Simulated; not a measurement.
# NiH2SO (model structure): convergence and level of theory in optics

Settings are changed, step by step, from a base run on NiH2SO (model structure). The structure is a model built here, which may or may not match a known phase.

Method: DFT, PBE, plane-wave PAW, default files, scalar-relativistic, independent-particle optical response without local fields.

### 1. The starting structure

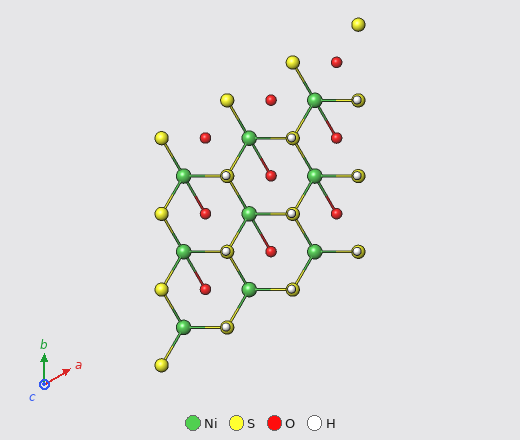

The starting structure, seen from above (nickel green, sulfur yellow, oxygen red, hydrogen white). 3×3×1 cells are drawn. Bonds to atoms that aren't drawn are left out. Some periodic images of atoms are drawn too.

The cell holds 5 atoms: 1 Ni, 1 S, 1 O and 2 H. Cell: a = 3.501 Å, b = 3.501 Å, c = 32.675 Å, α = 90.0°, β = 90.0°, γ = 60.0°. The O of the upper face replaced by S in a single layer of NiH2O2. Vacuum lies along c. The height across the vacuum is the one that the program set for its solve, not the one typed.

### 2. Relaxation

The structure was built or cut out here, so it is relaxed before any spectrum is computed.

This step: DFT, PBE, plane-wave PAW, default files, scalar-relativistic, relaxation.

Contents of input.yaml:

```yaml
crystal:
  lattice:
    - [3.50064338, 0.0, 0.0]
    - [1.74955459, 3.03208885, 0.0]
    - [0.0, 0.0, 19.99636935]
  atoms:
    - { symbol: Ni, position: [0.3358932, 0.3325662, 0.5], spin: 1.0 }
    - { symbol: S, position: [0.0, 0.0, 0.55703919] }
    - { symbol: O, position: [0.6684594, 0.6684594, 0.44296081] }
    - { symbol: H, position: [0.98215451, 0.01435151, 0.61095709] }
    - { symbol: H, position: [0.65410789, 0.68630489, 0.38904291] }
  periodic: [true, true, false]
magnetization:
  spin_polarized: true
kpoints:
  mp_grid: { grid: [9, 9, 1] }
scf:
  occupations: { method: fermi_dirac, width: 0.05 }
hamiltonian:
  xc: pbe
  pseudopotentials: { kind: paw }
output:
  forces: true
  stress: true
relax:
  f_tol: 0.02
  max_steps: 50
  cell: {}
```

Started as:

```sh
> dft run input.yaml --threads 4 --pin off --max-ram 8192MiB --backend cpu --events-out ev --progress --plain --runs-dir out
```

Numbers of over 12 decimals in the logs are rounded to 6 here.

The program printed:

```text
[...]
cell:  # Å, volume = 340.5524 Å³
    - [3.469861, 0.000372313, 0]
    - [1.734492, 3.003889, 0]
    - [0, 0, 32.674956]
  atoms:
    - { symbol: Ni, position: [0.328125, 0.340196, 0.302450] }
    - { symbol: S, position: [-0.00522263, 0.00693101, 0.336100] }
    - { symbol: O, position: [0.661350, 0.673854, 0.271740] }
    - { symbol: H, position: [0.995136, 0.00660619, 0.377640] }
    - { symbol: H, position: [0.661227, 0.674095, 0.242017] }
[key lines of the parts left out:]
SCF converged after 10 iterations
Magnetization: 1.9817 μB (16.9909 up, 15.0091 down)
Free energy (F): -7340.405056 eV
Fermi energy:    -2.727570 eV
P = ½ c Tr σ = -0.0464 N/m
```

The job ended after 56 s (4 threads of Intel Xeon 6975P-C (Granite Rapids), shared host; peak memory 1.2 GiB).

With the open boundary the program solves in a cell lengthened to 32.7 Å along the normal; volumes below are of that cell.

Step by step:

| step | energy less that of the first step (eV) | largest force component (eV/Å) | volume (Å³) |
| --- | --- | --- | --- |
| 1 | 0.0000 | 14.8872 | 346.82 |
| 2 | -1.5016 | 4.9253 | 352.79 |
| 3 | -1.8188 | 1.6994 | 343.56 |
| 4 | -1.8698 | 0.1654 | 342.80 |
| 5 | -1.8718 | 0.0496 | 340.74 |
| 6 | -1.8720 | 0.0042 | 340.55 |
| 7* | -1.8699 | 0.0044 | 340.55 |

Relaxation steps marked * repeat the geometry before them on a plane-wave basis chosen anew for their cell, so energy and pressure can jump there.

```
cell as run  before  after  change
      a (Å)   3.501  3.470  -0.9 %
      b (Å)   3.501  3.469  -0.9 %
      γ (°)   60.01  59.99  -0.0 %
```

The atoms that moved most (Å, along periodic axes as changes of fractional coordinates times the final cell, across vacuum about the mean position):

```
atom      dx      dy      dz  length
  S2  -0.006   0.021  -0.157   0.158
  H5   0.004  -0.037   0.128   0.134
  H4   0.032  -0.023   0.122   0.129
 Ni1  -0.014   0.023  -0.116   0.119
  O3  -0.015   0.016   0.021   0.031
```

The relaxation ends with a largest force component of 0.0044 eV/Å.

### 3. Spectrum

The spectrum is a sum over vertical transitions between filled and empty bands at the fixed density, so many empty bands are needed.

This step: DFT, PBE, plane-wave PAW, default files, scalar-relativistic, independent-particle optical response without local fields.

Contents of input.yaml:

```yaml
crystal:
  lattice:
    - [3.4698605386, 0.0003723126, 0.0]
    - [1.734492394, 3.0038888111, 0.0]
    - [0.0, 0.0, 32.6749558146]
  atoms:
    - { symbol: Ni, position: [0.3281245544, 0.3401955607, 0.3024496435], spin: 1.0 }
    - { symbol: S, position: [-0.0052226343, 0.0069310088, 0.3361001234] }
    - { symbol: O, position: [0.6613498362, 0.6738541413, 0.2717401129] }
    - { symbol: H, position: [0.9951359068, 0.006606193, 0.3776396862] }
    - { symbol: H, position: [0.6612273369, 0.6740950962, 0.2420166001] }
  periodic: [true, true, false]
magnetization:
  spin_polarized: true
kpoints:
  mp_grid: { grid: [9, 9, 1] }
scf:
  occupations: { method: gaussian, width: 0.02 }
hamiltonian:
  xc: pbe
  pseudopotentials: { kind: paw }
output:
  optics:
    e_range: [0, 10]
    de: 0.05
    sigma: 0.1
    nscf_kmesh: { grid: [12, 12, 1] }
    bands: { spectra_wanted_up_to: 10 }
```

The program printed:

```text
[...]
Crystal: 5 atoms, lattice volume = 340.552 Å³
Basis set: ecut = 420 eV, 6647 PW (Γ)
Bands: 22, of which v1, the nominal top of the filled ones, is band 16 counted from 1 (15 counted from 0)
[...]
k-points: 41 of 81 (time reversal used)
[...]
SCF 1 converged in 16 iterations: F = -7340.404202 eV  dr2 = 1.55e-12
[...]
SCF converged after 16 iterations
Magnetization: 2.0000 μB (17.0000 up, 15.0000 down)
[...]
Free energy (F): -7340.404202 eV
[...]
Fermi energy:    -2.676318 eV
[...]
(head of the table of spectra)
# eps_inf(xx yy zz) = 1.878056 1.877646 1.638790
# eps_inf_bands = all
# eps_inf_summed_bands(xx yy zz) = 1.844911 1.844504 1.608786
# eps_inf_completed(xx yy zz) = 1.878056 1.877646 1.638790
# k_sum = mesh_cells
# eps2_relative_error = 0.0009
# eps_inf_relative_error = 0.0052
# f_sum_n_eff(xx yy zz) = 11.210688 11.210670 12.354695 of n_electrons = 32.000000
# f_sum_n_eff_momentum_only(xx yy zz) = 11.405249 11.404399 12.826908
# n_bands = 55
# n_bands_set_by = photon_energy
# valid_up_to_ev = 14.761156
# evaluated_top_ev = 124.050000
# all_electron_strengths = true
# band_completion = completed
# lanczos_steps = 9
# wanted_up_to_ev = 10.000000
# change_inside_cells = 0.0007 (estimated)
```

The job ended after 85 s (4 threads; peak memory 3.3 GiB).

This step gave:

- magnetization: 2.000 μB
- absolute magnetization: 2.060 μB
- site moments: 1.416, 0.07284, 0.06246, 0.004537, 0.001218 μB
- static polarisability along x: 2.283 Å
- onset (0.5 % absorbance, or the direct gap if higher): 1.582 eV
- strongest absorbance peak: 8.436 eV
- peak absorbance: 10.41 %
- least direct gap on the mesh: 1.074 eV
- bands summed: 55
- spectra valid up to: 14.76 eV
- program's estimate of the k-sum error in Im epsilon: 0.09 %
- electrons in the f-sum: 11.21

The absorbance of the free sheet has structure finer than the step of the table below, so its rows give means over 0.5 eV, whole bins alone (the curve runs from 0 to 10 eV). Peaks (eV: height): E ∥ x 1.75: 2.51, 3.60: 7.58, 3.90: 7.33, 6.10: 5.71, 8.45: 10.4, 9.30: 9.64; E ∥ y 1.75: 2.49, 3.60: 7.51, 3.90: 7.34, 6.10: 5.71, 8.45: 10.4, 9.30: 9.65.

The absorbance of the free sheet by photon energy; means over each step:

```csv
photon energy (eV),E ∥ x (%),E ∥ y (%)
0.5,0,0
1.0,0.0129,0.0129
1.5,0.599,0.595
2.0,1.74,1.74
2.5,1.86,1.86
3.0,2.23,2.23
3.5,5.15,5.12
4.0,6.23,6.25
4.5,5.24,5.24
5.0,4.42,4.42
5.5,3.93,3.93
6.0,4.64,4.65
6.5,4.97,4.97
7.0,4.37,4.36
7.5,5.61,5.61
8.0,8.14,8.14
8.5,9.88,9.88
9.0,8.69,8.69
9.5,8.98,8.99
```

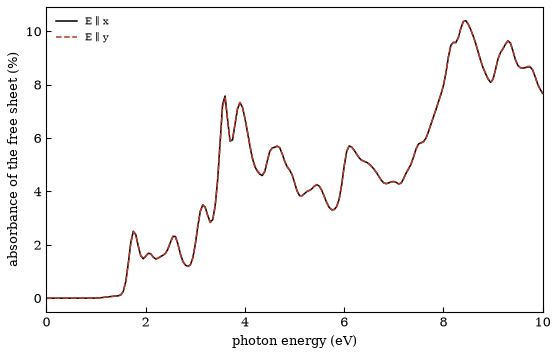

Absorbance of the free sheet, plotted against photon energy.

### 4. Functional PBEsol

Another local or semilocal functional on the same cell shows how much of the result is the choice of functional.

This step: DFT, PBEsol, plane-wave PAW, default files, scalar-relativistic, independent-particle optical response without local fields.

Edit input.yaml of step 3 so:

```diff
@@ -19,3 +19,3 @@
 hamiltonian:
-  xc: pbe
+  xc: pbesol
   pseudopotentials: { kind: paw }
```

The program printed:

```text
[...]
Crystal: 5 atoms, lattice volume = 340.552 Å³
Basis set: ecut = 420 eV, 6647 PW (Γ)
Bands: 22, of which v1, the nominal top of the filled ones, is band 16 counted from 1 (15 counted from 0)
[...]
k-points: 41 of 81 (time reversal used)
[...]
SCF 1 converged in 16 iterations: F = -7281.318670 eV  dr2 = 1.61e-12
[...]
SCF converged after 16 iterations
Magnetization: 1.9996 μB (16.9998 up, 15.0002 down)
[...]
Free energy (F): -7281.318670 eV
[...]
Fermi energy:    -2.694950 eV
[...]
(head of the table of spectra)
# eps_inf(xx yy zz) = 1.955008 1.954511 1.651349
# eps_inf_bands = all
# eps_inf_summed_bands(xx yy zz) = 1.921893 1.921398 1.621366
# eps_inf_completed(xx yy zz) = 1.955008 1.954511 1.651349
# k_sum = mesh_cells
# eps2_relative_error = 0.0009
# eps_inf_relative_error = 0.0051
# smearing_carriers = left_out (output.optics.smearing_carriers)
# f_sum_n_eff(xx yy zz) = 11.272639 11.272659 12.395209 of n_electrons = 32.000000
# f_sum_n_eff_momentum_only(xx yy zz) = 11.479490 11.478499 12.865784
# n_bands = 55
# n_bands_set_by = photon_energy
# valid_up_to_ev = 14.665191
# evaluated_top_ev = 123.750000
# all_electron_strengths = true
# band_completion = completed
# lanczos_steps = 9
# wanted_up_to_ev = 10.000000
# change_inside_cells = 0.0007 (estimated)
```

Elapsed: 86 s, on 4 threads; peak memory 3.3 GiB; 5.6 min of CPU time.

Read-outs, printed or worked out from the files:

* absolute magnetization: 2.056 μB
* site moments: 1.397, 0.07540, 0.06478, 0.005014, 0.001141 μB
* static polarisability along x: 2.483 Å
* onset (0.5 % absorbance, or the direct gap if higher): 1.396 eV
* strongest absorbance peak: 8.482 eV
* peak absorbance: 10.07 %
* least direct gap on the mesh: 1.056 eV
* spectra valid up to: 14.67 eV
* electrons in the f-sum: 11.27

The gap is nearly closed at this step, so fixed occupations are doubtful.

The absorbance of the free sheet, E ∥ x has structure finer than the step of the table below, so its rows give means over 0.5 eV, whole bins alone (the curve runs from 0 to 10 eV). Peaks (eV: height): base run 1.75: 2.51, 3.60: 7.58, 3.90: 7.33, 6.10: 5.71, 8.45: 10.4, 9.30: 9.64; functional PBEsol 1.55: 2.53, 3.50: 7.80, 3.85: 7.62, 6.00: 5.75, 8.50: 10.1, 9.25: 9.41.

The runs together, line E ∥ x. The absorbance of the free sheet, E ∥ x by photon energy; means over each step:

```
photon energy (eV)  base run (%)  functional PBEsol (%)
               0.5             0                      0
               1.0        0.0129                 0.0167
               1.5         0.599                   1.35
               2.0          1.74                   1.61
               2.5          1.86                   1.68
               3.0          2.23                   2.49
               3.5          5.15                   5.74
               4.0          6.23                   6.19
               4.5          5.24                   5.47
               5.0          4.42                   4.39
               5.5          3.93                   4.14
               6.0          4.64                   5.17
               6.5          4.97                   4.84
               7.0          4.37                   4.31
               7.5          5.61                   5.99
               8.0          8.14                   8.64
               8.5          9.88                   9.61
               9.0          8.69                   8.62
               9.5          8.98                   8.92
```

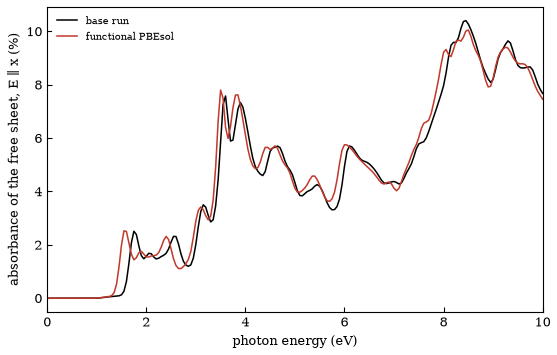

Absorbance of the free sheet, E ∥ x, plotted against photon energy.

The static polarisability goes from 2.28 to 2.48 Å, the least direct gap goes from 1.07 to 1.06 eV, the onset goes from 1.58 to 1.40 eV and the strongest peak goes from 8.44 to 8.48 eV, at about the same cost.

### 5. Sum at the mesh points, 12×12×1

How good is the plain sum over mesh points?

This step: DFT, PBE, plane-wave PAW, default files, scalar-relativistic, independent-particle optical response without local fields.

Edit input.yaml of step 4 so:

```diff
@@ -19,3 +19,3 @@
 hamiltonian:
-  xc: pbesol
+  xc: pbe
   pseudopotentials: { kind: paw }
@@ -27,2 +27,3 @@
     nscf_kmesh: { grid: [12, 12, 1] }
+    kdotp_interpolation: "off"
     bands: { spectra_wanted_up_to: 10 }
```

The program printed:

```text
[...]
Crystal: 5 atoms, lattice volume = 340.552 Å³
Basis set: ecut = 420 eV, 6647 PW (Γ)
Bands: 22, of which v1, the nominal top of the filled ones, is band 16 counted from 1 (15 counted from 0)
[...]
k-points: 41 of 81 (time reversal used)
[...]
SCF 1 converged in 16 iterations: F = -7340.404202 eV  dr2 = 1.55e-12
[...]
SCF converged after 16 iterations
Magnetization: 2.0000 μB (17.0000 up, 15.0000 down)
[...]
Free energy (F): -7340.404202 eV
[...]
Fermi energy:    -2.676318 eV
[...]
(head of the table of spectra)
# eps_inf(xx yy zz) = 1.878333 1.877901 1.638746
# eps_inf_bands = all
# eps_inf_summed_bands(xx yy zz) = 1.845189 1.844759 1.608742
# eps_inf_completed(xx yy zz) = 1.878333 1.877901 1.638746
# k_sum = mesh_points (output.optics.kdotp_interpolation: off)
# eps_inf_relative_error = 0.0046
# f_sum_n_eff(xx yy zz) = 11.216970 11.217829 12.359767 of n_electrons = 32.000000
# f_sum_n_eff_momentum_only(xx yy zz) = 11.410655 11.411538 12.827205
# n_bands = 55
# n_bands_set_by = photon_energy
# valid_up_to_ev = 14.783052
# evaluated_top_ev = 123.950000
# all_electron_strengths = true
# band_completion = completed
# lanczos_steps = 9
# wanted_up_to_ev = 10.000000
```

It took 58 s on 4 threads; peak memory 3 GiB.

Numbers from this step:

* absolute magnetization: 2.060 μB
* site moments: 1.416, 0.07284, 0.06246, 0.004537, 0.001218 μB
* static polarisability along x: 2.284 Å
* least direct gap on the mesh: 1.074 eV
* spectra valid up to: 14.78 eV
* electrons in the f-sum: 11.22

The sum runs over mesh points 0.17 Å⁻¹ apart with no interpolation, so peaks are partly noise of the mesh and static values carry its error.

The absorbance of the free sheet, E ∥ x has structure finer than the step of the table below, so its rows give means over 0.5 eV, whole bins alone (the curve runs from 0 to 10 eV). Peaks (eV: height): base run 1.75: 2.51, 3.60: 7.58, 3.90: 7.33, 6.10: 5.71, 8.45: 10.4, 9.30: 9.64; sum at the mesh points, 12×12×1 3.60: 7.50, 4.70: 6.11, 6.45: 7.97, 7.65: 7.78, 8.60: 10.6, 9.35: 10.2, 9.70: 10.00.

The runs together, line E ∥ x. Table of absorbance of the free sheet, E ∥ x by photon energy; means over each step:

| photon energy (eV) | base run (%) | sum at the mesh points, 12×12×1 (%) |
| --- | --- | --- |
| 0.5 | 0 | 0 |
| 1.0 | 0.0129 | 0.0127 |
| 1.5 | 0.599 | 0.575 |
| 2.0 | 1.74 | 1.76 |
| 2.5 | 1.86 | 1.92 |
| 3.0 | 2.23 | 2.19 |
| 3.5 | 5.15 | 5.10 |
| 4.0 | 6.23 | 6.19 |
| 4.5 | 5.24 | 5.24 |
| 5.0 | 4.42 | 4.39 |
| 5.5 | 3.93 | 3.90 |
| 6.0 | 4.64 | 4.40 |
| 6.5 | 4.97 | 5.37 |
| 7.0 | 4.37 | 4.21 |
| 7.5 | 5.61 | 5.86 |
| 8.0 | 8.14 | 7.94 |
| 8.5 | 9.88 | 9.90 |
| 9.0 | 8.69 | 8.46 |
| 9.5 | 8.98 | 9.19 |

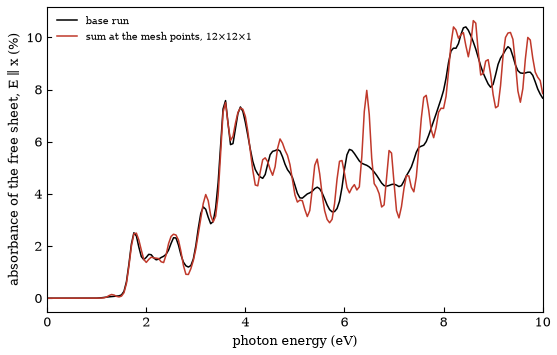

Absorbance of the free sheet, E ∥ x, plotted against photon energy.

The static polarisability stays at 2.28 Å and the least direct gap stays at 1.07 eV, in 68 % of the base run's time.

### 6. A changed input

In this try the input is made faulty on purpose, to show what that does.

Edit input.yaml of step 5 so:

```diff
@@ -18,2 +18,3 @@
   occupations: { method: gaussian, width: 0.02 }
+  max_iter: 60
 hamiltonian:
@@ -27,3 +28,3 @@
     nscf_kmesh: { grid: [12, 12, 1] }
-    kdotp_interpolation: "off"
     bands: { spectra_wanted_up_to: 10 }
+    scheme: lorentzian
```

The program printed:

```text
Error: YAML parse error: error: line 30 column 5: unknown variant `lorentzian`, expected one of fermi_dirac, gaussian, methfessel_paxton
  --> <input>:30:5
   |
28 |     nscf_kmesh: { grid: [12, 12, 1] }
29 |     bands: { spectra_wanted_up_to: 10 }
30 |     scheme: lorentzian
   |     ^ unknown variant `lorentzian`, expected one of fermi_dirac, gaussian, methfessel_paxton
```

It took 0.02 s on 4 threads; peak memory 0.042 GiB.

The run ended with an error.

The program's message: “Error: YAML parse error: error: line 30 column 5: unknown variant `lorentzian`, expected one of fermi_dirac, gaussian, methfessel_paxton”

The change that led to it: output.optics.scheme = "lorentzian".

The base run's input doesn't have this fault.

(Part 1 of 2 ends here.)

[Logs are printed without paths, hosts, clocks, repeated set-up lines and the standing remarks that a program may print on its own settings, such as how far it seeks lower states.]

[Hosts, paths, dates, database ids (printed as entryN), source tags and the programs' standing remarks are cut or masked in the printed files.]
